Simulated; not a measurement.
## What other settings do to the phonons of TaN (Fm-3m)

Which inputs matter for the phonons of TaN (Fm-3m), and which break the run?

Main program and level: unnamed code; DFT PBEsol, scalar-relativistic, plane waves, PAW; PAW set soft_1.

**1. The structure**

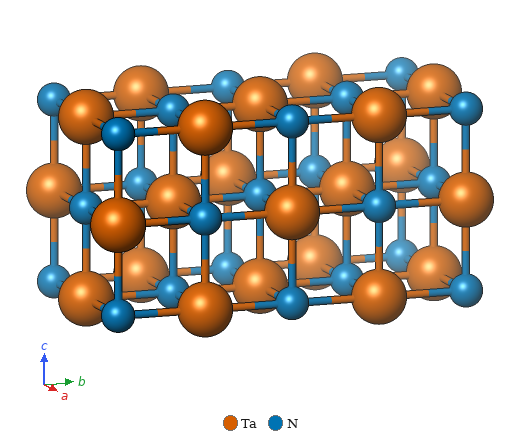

The cell as given, slightly off an axis (tantalum orange, nitrogen blue). 1×2×1 cells are drawn. This picture shows the conventional cell, with its axes. Some periodic images of atoms are drawn too.

As a file:

```cif
data_structure
_symmetry_space_group_name_H-M 'P 1'
_symmetry_Int_Tables_number 1
_cell_length_a 3.0934
_cell_length_b 3.0934
_cell_length_c 3.0934
_cell_angle_alpha 60.000
_cell_angle_beta 60.000
_cell_angle_gamma 60.000
_cell_volume 20.93
loop_
_atom_site_label
_atom_site_type_symbol
_atom_site_fract_x
_atom_site_fract_y
_atom_site_fract_z
_atom_site_occupancy
Ta1 Ta 0.50000 0.50000 0.50000 1
N2 N 0.00000 0.00000 0.00000 1
```

**2. Linear response at the zone centre**

The cell comes from relaxations at this level that are not shown. The zone centre comes first: it holds the modes that light can see, as far as symmetry allows. No field response is asked, since the mesh shows no gap.

input.yaml reads:

```yaml
crystal:
  lattice:
    - [0.0, 2.1873937018, 2.1873937018]
    - [2.1873937018, 0.0, 2.1873937018]
    - [2.1873937018, 2.1873937018, 0.0]
  atoms:
    - { symbol: Ta, position: [0.5, 0.5, 0.5] }
    - { symbol: "N", position: [0.0, 0.0, 0.0] }
kpoints:
  mp_grid: { grid: [16, 16, 16] }
hamiltonian:
  xc: pbesol
  pseudopotentials: { kind: paw, paw: { folder: soft_1 }, xc_functional: pbe }
scf:
  occupations: { method: methfessel_paxton, width: 0.2 }
output:
  eigenvalues: true
phonons:
  method: dfpt
```

Launch:

```sh
$ dft run input.yaml --threads 4 --pin off --max-ram 10240MiB --backend cpu --events-out ev --progress --plain --runs-dir out
```

Numbers of over 12 decimals in the logs are rounded to 6 here.

The log of the run:

```text
Engine: dft, aarch64-unknown-linux-gnu
Pseudopotentials: kind: paw
Pseudopotential: Ta, paw, valence charge 13, recommended cutoff 420 eV (normal), soft_1/Ta.paw
Pseudopotential: N, paw, valence charge 5, recommended cutoff 420 eV (normal), soft_1/N.paw
Functional definition: PBEsol
  exchange = pbesol_x
  correlation = pbesol_c
Crystal: 2 atoms, lattice volume = 20.932 Å³
Basis set: ecut = 420 eV, 411 PW (Γ), exchange–correlation on 48×48×48 points (8 copies of the dense FFT grid, shifted against one another)
Bands: 13, of which v1, the nominal top of the filled ones, is band 9 counted from 1 (8 counted from 0)
Symmetry: 48 space group operations
k-points: 349 of 4096 (irreducible under 8 space group operations, time reversal used)
Non-local potential: Ta, projectors of the file, l = 0: 3, l = 1: 2, l = 2: 2, l = 3: 1
Non-local potential: N, projectors of the file, l = 0: 2, l = 1: 2, l = 2: 1
PAW form: soft (Blöchl's): semilocal exchange-correlation on the pseudo side does not see the compensation charge
PAW frozen core: Ta, regenerated for the run's functional, and the local potential with it (the file was generated under x = pbe(κ = 0.804, μ = 0.219515), c = pbe(β = 0.066725))
PAW frozen core: N, regenerated for the run's functional, and the local potential with it (the file was generated under x = pbe(κ = 0.804, μ = 0.219515), c = pbe(β = 0.066725))
PAW one-centre angular grid: Ta, 590 points (default); XC on 64 Gauss nodes
PAW one-centre angular grid: N, 110 points (default); XC on 64 Gauss nodes
Initial density: superposition of atomic densities (chi_scale 0.1, normalization cell, long waves kept (reshape's long-wave potential 0.00 eV rms))
Initial wavefunctions: pseudopotential atomic-orbital guess
Functional: x = pbesol(κ = 0.804, μ = 0.123457), c = pbesol(β = 0.046)
SCF iter   1: F=—  HF=-10188.068874 eV  |F-HF|=—  |Δ(HF+E_count)|=         —  Δρ=4.82e-2  dr2=4.76e-1  ethr=3.10e-3  ⟨swp⟩=5.0  Hψ=48247  notcnv=0
automatic band count: the SCF goes on with 17 bands, as 13 were too few: the levels above may hold too much charge
preconditioner: auto → none  [metal: Δε(μ)=0.013 eV  Ē_g=15.992 eV  σ=0.200 eV  W_gap=0.05  n_scr=8 (ndim 8)  ℏωp=25.7 eV  f_vac=0.000  D(μ)=0.97/eV (n_scr^D=14)  sad-step TF]
SCF iter   2: F=—  HF=-10188.042434 eV  |F-HF|=—  |Δ(HF+E_count)|=   2.64e-2  S|Δr|=    0.00e0  Δρ=3.44e-2  dr2=2.79e-1  ethr=2.65e-3  ⟨swp⟩=1.0  Hψ=8725  notcnv=0
SCF iter   3: F=—  HF=-10187.979833 eV  |F-HF|=—  |Δ(HF+E_count)|=   6.26e-2  S|Δr|=    0.00e0  Δρ=3.07e-3  dr2=4.36e-4  ethr=1.55e-3  ⟨swp⟩=2.4  Hψ=7856  notcnv=0
SCF iter   4: F=—  HF=-10187.980135 eV  |F-HF|=—  |Δ(HF+E_count)|=   3.02e-4  S|Δr|=    0.00e0  Δρ=5.97e-4  dr2=8.84e-5  ethr=2.42e-6  ⟨swp⟩=2.6  Hψ=10485  notcnv=0  defer=395
SCF iter   5: F=—  HF=-10187.980119 eV  |F-HF|=—  |Δ(HF+E_count)|=   1.63e-5  S|Δr|=    0.00e0  Δρ=4.43e-5  dr2=2.75e-7  ethr=4.91e-7  ⟨swp⟩=2.1  Hψ=6338  notcnv=0  defer=395
SCF iter   6: F=—  HF=-10187.980118 eV  |F-HF|=—  |Δ(HF+E_count)|=   4.00e-7  S|Δr|=    0.00e0  Δρ=4.83e-6  dr2=3.52e-9  ethr=1.53e-9  ⟨swp⟩=2.4  Hψ=7550  notcnv=0  defer=455
SCF iter   7: F=—  HF=-10187.980118 eV  |F-HF|=—  |Δ(HF+E_count)|=   1.06e-9  S|Δr|=    0.00e0  Δρ=1.08e-6  dr2=1.54e-10  ethr=1.95e-11  ⟨swp⟩=2.0  Hψ=8216  notcnv=0  defer=455
SCF iter   8: F=-10187.980118 eV  HF=-10187.980118 eV  |F-HF|=1.82e-12  |Δ(HF+E_count)|=  4.73e-11  S|Δr|=    0.00e0  Δρ=6.98e-8  dr2=4.24e-13  ethr=1.00e-12  ⟨swp⟩=9.4  Hψ=26640  notcnv=0
SCF 1 converged in 8 iterations: F = -10187.980118 eV  dr2 = 4.24e-13
  greatest PAW one-centre occupation: 0.999 electrons in one spin orbital (limit 2), on the Ta atom at site 0 (counted from 0), in its partial waves of l = 0
DFPT response loops at Γ: preconditioner auto → Kerker (q_TF=auto, 2.661 Å⁻¹) (partly filled bands, converged f_vac=0.000); β = 1.00, the filter's whole step (`scf.mixing.beta` (0.50) is not read by the response loops under this deck's `scf.mixing.preconditioner`; to damp them name `kerker` or `kerker_dos`, under which they read `scf.mixing.beta`, and type it under 1.00, their step now; both keys bind the ground state too); Broyden in place of MSR1
SCF converged after 8 iterations
Stability not checked: this state was not tested for a lower state beside it, because cold or Methfessel-Paxton smearing, or corrected tetrahedra, fill the levels in a way that the test cannot read (fill_not_monotonic; see scf.lower_state_search)
Free energy (F): -10187.980118 eV
Harris-Foulkes:  -10187.980118 eV  (|F-HF|=1.82e-12)
Internal energy: -10187.977690 eV  (E = F + TS)
E sigma→0 (E₀):  -10187.979511 eV
Entropy (-TS):   -0.002428 eV (-1.214 meV/atom)
Fermi energy:    21.773465 eV
--- Per-component energies (eV) ---
  E_band       = -42.613783
  E_kinetic    = 525.703424
  E_local      = -559.865010  (includes V_loc(G=0)·N_el)
  E_nonlocal   = 26.490761
  E_hartree    = 200.548223
  E_xc         = -379.387827
  E_vxc        = -310.725986  (∫ρ·V_xc dr)
  E_paw        = -8304.726346  (= ΣΔE_a)
  E_vpaw       = -125.314294  (= ΣTr[D̂ρ^β])
  E_aug_tail   = 0.000890  (compensation charges beyond the density's cutoff)
  E_ewald      = -1696.983616
  E_core_change = 0.241812  (= ΣΔE_core)
  E_smearing   = -0.002428  (= −TS)
  E_closure    = 0.000000  (closes the sum)
  Σ components = -10187.980118   (vs F -10187.980118, Δ=0.00e0)
--- Band table (eV; the first three rows and the last of 349) ---
  k-point 0: bands = [... 5 lower, 17.9269, 17.9269, 17.9269, 19.6247, 19.6247, 19.6247, 21.8336, 21.8336, ... 4 higher]
  k-point 1: bands = [... 5 lower, 17.4077, 17.5761, 17.5761, 19.7866, 19.7866, 19.8586, 22.2366, 22.2366, ... 4 higher]
  k-point 2: bands = [... 5 lower, 16.3582, 16.8533, 16.8533, 20.1624, 20.1624, 20.2032, 23.2144, 23.2144, ... 4 higher]
  k-point 348: bands = [... 5 lower, 14.2220, 14.9459, 14.9459, 21.5923, 21.5923, 25.4771, 26.0131, 26.4135, ... 4 higher]
--- Phonons (Γ-DFPT): 2 representative perturbations + reference, on 349 of 4096 k-points (Σ response iterations 6) ---
  k mesh reduced under 8 symmetry operations, with k and −k counted as one. Each operation leaves every solved perturbation unchanged. A smaller set is not used because it would not reduce the number of displacements times k-points to solve
  ASR residual: 3.876e-5 → 0.000e0 eV/Å²; symmetrization residual: 5.022e-7 eV/Å²
  ASR residual per site (eV/Å²): 3.88e-5 1.04e-5
  Γ frequencies (cm⁻¹): 0.00 0.00 0.00 407.61 407.61 407.61
  non-analytic LO–TO correction: not included (Born effective charges unavailable; polar crystals: no LO–TO splitting at Γ)
```

Run time: 8.8 s. Hardware: 4 threads of Arm Neoverse V1, shared host; peak memory 0.59 GiB.

In the SCF lines HF is the Harris–Foulkes energy and dr2 the Hartree energy of the density residual, in eV; the loop may stop once dr2 is under the threshold and the program's other checks hold. Hψ counts applications of the Hamiltonian.

This step gave:

- volume per atom: 10.47 Å³
- gap on the k-mesh: 0 eV
- sum-rule residual before enforcement: 3.88e-5 eV/Å²
- point group: m-3m
- highest optical mode at the zone centre (no LO-TO term): 407.6 cm⁻¹
- lowest optical zone-centre mode: 407.6 cm⁻¹

Patterns of degenerate modes are one choice out of their space. Modes at Γ, with each element's share of the kinetic energy:

| mode | frequency (cm⁻¹) | symmetry | Ta % | N % |
| --- | --- | --- | --- | --- |
| 1 | 0.0 | acoustic | 93 | 7 |
| 2 | 0.0 | acoustic | 93 | 7 |
| 3 | 0.0 | acoustic | 93 | 7 |
| 4 | 407.6 | T1u | 7 | 93 |
| 5 | 407.6 | T1u | 7 | 93 |
| 6 | 407.6 | T1u | 7 | 93 |

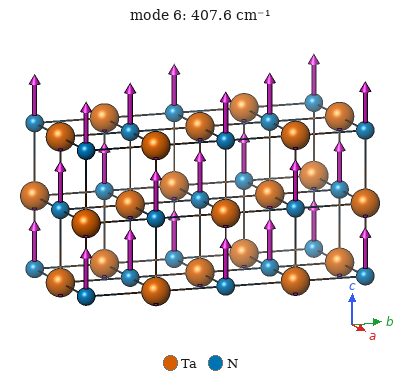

Displacement patterns of mode 6 at Γ; arrows are exaggerated. 1×2×1 conventional cells are drawn. Some periodic images of atoms are drawn too.

Before it was imposed, the acoustic sum rule was missed by 3.9e-5 eV/Å². Small misses are needed for a sound result but don't prove that mesh and cutoff are converged. The lowest optical mode is real, 408 cm⁻¹.

**3. Response at finite wavevector**

Stability and thermal properties need the whole zone. Linear response on a 4×4×4 q mesh gives force constants as far as a supercell of that size would.

input.yaml, as its differences from that of step 2:

```diff
@@ -19 +19,8 @@
   method: dfpt
+  qmesh: [4, 4, 4]
+  temperatures: { t_max: 1000, t_step: 50 }
+  qpath:
+    path:
+      - [[0.0, 0.0, 0.0], [0.5, 0.0, 0.5], [0.625, 0.25, 0.625]]
+      - [[0.375, 0.375, 0.75], [0.0, 0.0, 0.0], [0.5, 0.5, 0.5], [0.5, 0.25, 0.75], [0.5, 0.0, 0.5]]
+    npoints: 10
```

The log of the run:

```text
[...]
Crystal: 2 atoms, lattice volume = 20.932 Å³
Basis set: ecut = 420 eV, 411 PW (Γ), exchange–correlation on 48×48×48 points (8 copies of the dense FFT grid, shifted against one another)
Bands: 13, of which v1, the nominal top of the filled ones, is band 9 counted from 1 (8 counted from 0)
Symmetry: 48 space group operations
k-points: 145 of 4096
[...]
SCF iter   1: F=—  HF=-10188.068933 eV  |F-HF|=—  |Δ(HF+E_count)|=         —  Δρ=4.82e-2  dr2=4.76e-1  ethr=3.10e-3  ⟨swp⟩=5.0  Hψ=20019  notcnv=0
[...]
SCF iter   8: F=-10187.980118 eV  HF=-10187.980118 eV  |F-HF|=0.00e0  |Δ(HF+E_count)|=  4.91e-11  S|Δr|=    0.00e0  Δρ=7.21e-8  dr2=4.59e-13  ethr=1.00e-12  ⟨swp⟩=9.3  Hψ=11081  notcnv=0
SCF 1 converged in 8 iterations: F = -10187.980118 eV  dr2 = 4.59e-13
[...]
iter 1 solved again at ethr=3.52e-8 eV; its pass at ethr=3.10e-3 eV (dr2=6.34e-6 eV) is discarded
SCF iter   1: F=—  HF=-10187.980118 eV  |F-HF|=—  |Δ(HF+E_count)|=         —  Δρ=5.48e-7  dr2=5.36e-11  ethr=3.52e-8  ⟨swp⟩=2.9  Hψ=14386  notcnv=0
eigensolver tolerance schedule: the retry pair's looser diagonalisation over-reported the residual by 118279.77 of it (diagonalisation noise at an unbounded share of the residual, at the tolerance the schedule requests for it); recorded, not acted on — ethr = c·dr2/N_el stays at c = 1.0e-1
[...]
SCF iter   2: F=—  HF=-10187.980118 eV  |F-HF|=—  |Δ(HF+E_count)|=   7.16e-8  S|Δr|=    0.00e0  Δρ=3.79e-7  dr2=2.66e-11  ethr=1.00e-12  ⟨swp⟩=3.1  Hψ=4195  notcnv=0
SCF iter   3: F=-10187.980118 eV  HF=-10187.980118 eV  |F-HF|=5.46e-12  |Δ(HF+E_count)|=  3.64e-12  S|Δr|=    0.00e0  Δρ=2.08e-7  dr2=7.81e-12  ethr=1.00e-12  ⟨swp⟩=1.2  Hψ=4377  notcnv=0
SCF 2 converged in 3 iterations: F = -10187.980118 eV  dr2 = 7.81e-12
phonons: the bands overlap, so this run is a metal and interpolates without the dipole-dipole term. If the crystal is really an insulator or semiconductor, its LO-TO splitting is missing
NSCF: frozen V_eff on 145 k-points
[...]
DFPT response loops at q = (0, 0, 0) (fractional): preconditioner auto → Kerker (q_TF=auto, 2.661 Å⁻¹) (partly filled bands, converged f_vac=0.000); β = 1.00, the filter's whole step (`scf.mixing.beta` (0.50) is not read by the response loops under this deck's `scf.mixing.preconditioner`; to damp them name `kerker` or `kerker_dos`, under which they read `scf.mixing.beta`, and type it under 1.00, their step now; both keys bind the ground state too); Broyden in place of MSR1
[...]
SCF converged after 8 iterations
[...]
Free energy (F): -10187.980118 eV
[...]
Internal energy: -10187.977690 eV  (E = F + TS)
E sigma→0 (E₀):  -10187.979511 eV
Entropy (-TS):   -0.002428 eV (-1.214 meV/atom)
Fermi energy:    21.773465 eV
[...]
--- Band table (eV; the first three rows and the last of 145) ---
  k-point 0: bands = [... 5 lower, 17.9269, 17.9269, 17.9269, 19.6247, 19.6247, 19.6247, 21.8336, 21.8336, ... 4 higher]
  k-point 1: bands = [... 5 lower, 17.4077, 17.5761, 17.5761, 19.7866, 19.7866, 19.8586, 22.2366, 22.2366, ... 4 higher]
  k-point 2: bands = [... 5 lower, 16.3582, 16.8533, 16.8533, 20.1624, 20.1624, 20.2032, 23.2144, 23.2144, ... 4 higher]
  k-point 144: bands = [... 5 lower, 14.2220, 14.9459, 14.9459, 21.5923, 21.5923, 25.4771, 26.0131, 26.4135, ... 4 higher]
--- Phonons (Γ-DFPT): 2 representative perturbations + reference (Σ response iterations 6) ---
  ASR residual: 3.653e-5 → 0.000e0 eV/Å²; symmetrization residual: 7.162e-7 eV/Å²
  ASR residual per site (eV/Å²): 3.65e-5 1.27e-5
  Γ frequencies (cm⁻¹): 0.00 0.00 0.00 407.61 407.61 407.61
--- Phonons (arbitrary-q DFPT): 8 irreducible q on the 4×4×4 mesh ---
  q = [0.0000, 0.0000, 0.0000] (star 1, of the zone-centre solve; hermiticity 1.80e-7, symmetrization 5.30e-14): -0.00 0.00 0.00 407.61 407.61 407.61
  q = [0.0000, 0.0000, 0.2500] (star 8, 2 solved perturbations on 2176 of 4096 k-point pairs; hermiticity 2.24e-8, symmetrization 4.71e-14): 93.19 93.19 139.49 526.15 532.98 532.98
[...]
q = [0.0000, 0.2500, 0.2500] (star 6, 4 solved perturbations in 3616 linear systems a pass and spin channel, the states on 1160 of 4096 k-point pairs; hermiticity 1.07e-7, symmetrization 4.32e-14): 64.09 64.09 141.52 432.90 432.90 617.02
[...]
sum rule: each row above includes the acoustic sum rule's correction from the zone centre's row sums; it moved no ω² by more than (0.50 cm⁻¹)²
  mesh force constants: q→R imaginary residual 9.43e-18; ASR residual 3.653e-5 → 0.000e0 eV/Å²; symmetrization residual 7.105e-15 eV/Å²
  interpolated dispersion: 62 rows × 6 modes
  density of states and harmonic sums: on the 24×24×24 q-mesh, interpolated from the force constants of a 4×4×4 supercell (no non-analytic term)
  largest difference from the sums on the solved wave vectors: F 6.87e-2 eV, S 9.66e-5 and C_V 2.79e-5 eV/K
  zero-point energy: 0.107403 eV/cell   skipped modes (ω ≤ 0): 403, of them read as no rigid motion or as one in doubt: 400 (9.889e-1 modes/cell left out, lowest -261.96 cm⁻¹)   left out of the sums: 1.65e-1 of the cell's modes: C_V's classical limit lies that fraction below 3 k_B per atom; for a crystal, a wire or a layer, F and S can be off by more, and a phonons.interpolated_qmesh denser along its periods is the remedy for the sampling
```

Run time: 4.2 min. Hardware: 4 threads; peak memory 3.2 GiB.

This step gave:

- sum-rule residual before enforcement: 3.65e-5 eV/Å²
- lowest frequency on the path: -262.0 cm⁻¹
- highest frequency on the path or at a solved wavevector: 617.0 cm⁻¹
- lowest mode on the q mesh (acoustic modes at Γ apart): -262.0 cm⁻¹

Frequencies (cm⁻¹) solved at each irreducible wavevector; negative means imaginary. Frequencies by wavevector, by row:

| q in reciprocal lattice units | star | mode 1 | mode 2 | mode 3 | mode 4 | mode 5 | mode 6 |
| --- | --- | --- | --- | --- | --- | --- | --- |
| 0 0 0 | 1 | 0 | 0 | 0 | 407.6 | 407.6 | 407.6 |
| 0 0 0.25 | 8 | 93.2 | 93.2 | 139.5 | 526.1 | 533 | 533 |
| 0 0 -0.5 | 4 | 97 | 97 | 111.8 | 510.9 | 586 | 586 |
| 0 0.25 0.25 | 6 | 64.1 | 64.1 | 141.5 | 432.9 | 432.9 | 617 |
| 0 0.25 -0.5 | 24 | -68.9 | -46 | 48.1 | 497.8 | 528.1 | 541.2 |
| 0 0.25 -0.25 | 12 | -25.2 | 114.8 | 123.8 | 425.2 | 565.3 | 607.9 |
| 0 -0.5 -0.5 | 3 | -262 | -77.3 | -77.3 | 441.9 | 460.7 | 460.7 |
| 0.25 -0.5 -0.25 | 6 | -179.3 | -179.3 | 126.5 | 429.9 | 429.9 | 613.4 |

Symmetry leaves 8 wavevectors to solve. The lowest mode among them, the acoustic zeros apart, lies at q = (0, -0.5, -0.5) and is imaginary, 262.0i cm⁻¹, so the energy falls along it.

**4. Test: finite displacements in a 3×3×3 supercell**

The change under test: finite displacements in a 3×3×3 supercell. Against the base run the input also has a cap on SCF iterations.

This step: DFT PBEsol, scalar-relativistic, plane waves, PAW.

input.yaml, as its differences from that of step 3:

```diff
@@ -15,2 +15,3 @@
   occupations: { method: methfessel_paxton, width: 0.2 }
+  max_iter: 60
 output:
@@ -18,4 +19,4 @@
 phonons:
-  method: dfpt
-  qmesh: [4, 4, 4]
+  method: fd
+  supercell: [3, 3, 3]
   temperatures: { t_max: 1000, t_step: 50 }
```

The log of the run:

```text
Error: 3 input errors — fix all and re-run
  1. invalid value for `phonons.supercell`: axis 0: the count 3 must divide kpoints.mp_grid.grid dimension 16 — the displaced supercells solve the k-mesh folded onto them, whose points must be the deck's own; the next dimension that the batch's repeats divide is 18
  2. invalid value for `phonons.supercell`: axis 1: the count 3 must divide kpoints.mp_grid.grid dimension 16 — the displaced supercells solve the k-mesh folded onto them, whose points must be the deck's own; the next dimension that the batch's repeats divide is 18
  3. invalid value for `phonons.supercell`: axis 2: the count 3 must divide kpoints.mp_grid.grid dimension 16 — the displaced supercells solve the k-mesh folded onto them, whose points must be the deck's own; the next dimension that the batch's repeats divide is 18
```

Wall time 0.03 s (4 threads); peak memory 0.032 GiB.

The input was rejected at the start.

The program's message: “Error: 3 input errors — fix all and re-run
  1. invalid value for `phonons.supercell`: axis 0: the count 3 must divide kpoints.mp_grid.grid dimension 16 — the displaced supercells solve the k-mesh fol …”

The fault put into the input: a supercell that doesn't divide the k mesh.

(Part 1 of 2 ends here.)

[Logs are printed without paths, hosts, clocks, repeated set-up lines and the standing remarks that a program may print on its own settings, such as how far it seeks lower states.]

[Hosts, paths, dates, database ids (printed as entryN), source tags and the programs' standing remarks are cut or masked in the printed files.]
